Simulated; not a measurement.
# Exchange in Fe₃Ga, computed in two ways

Fe₃Ga (space group Pm3̄m, No. 221); a = 3.701 Å. Both sets of couplings belong to the same ferromagnetic state, computed with PBEsol (a plane-wave cutoff of 420 eV and 10 × 10 × 10 k-points). One comes from small turns of the moments, whose directions were held while everything else could respond; the other from the magnetic force theorem: the moments turn rigidly by small angles and nothing else responds. Energies follow E = −Σ J(ij) e(i)·e(j) with each pair counted twice, so J > 0 favours parallel moments.

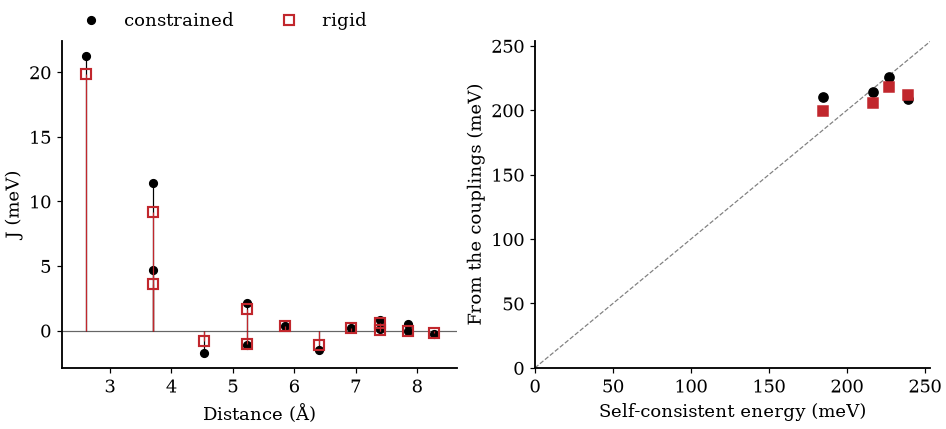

At 2.62 Å, where coupling is strongest, J is 21.2 meV with constrained and 19.8 meV with rigid moments. The second plot sets the energies of four other collinear orders, as the couplings predict them, against self-consistent runs (all per magnetic atom and from this state). The constrained set is off by 30.6 meV at most, the rigid one by 27.3 meV, and neither is better throughout. Rigid moments are the cheaper approximation; they can miss the size of a coupling and at times its sign. This is the order of the calculation; it isn't set against experiment here.

What the underlying runs cost (PBEsol, spin-polarised, GaFe3, cutoff 420 eV), all on 4 threads of Intel Xeon 6975P-C (Granite Rapids), shared host:

| run | atoms | k-mesh | runs | wall time |
| --- | --- | --- | --- | --- |
| SCF | 4 | 10×10×10 | 1 | 9.5 s |
| SCF | 8 | 5×10×10 | 1 | 6.8 s |
| SCF | 8 | 10×5×10 | 1 | 22 s |
| SCF | 8 | 10×10×5 | 1 | 12 s |
| SCF, exchange couplings and bands, from a saved state | 4 | 10×10×10 | 2 | 10 s to 2.8 min each |

Each time is that of one step. Some steps read the files of earlier runs, which need not all be listed here.
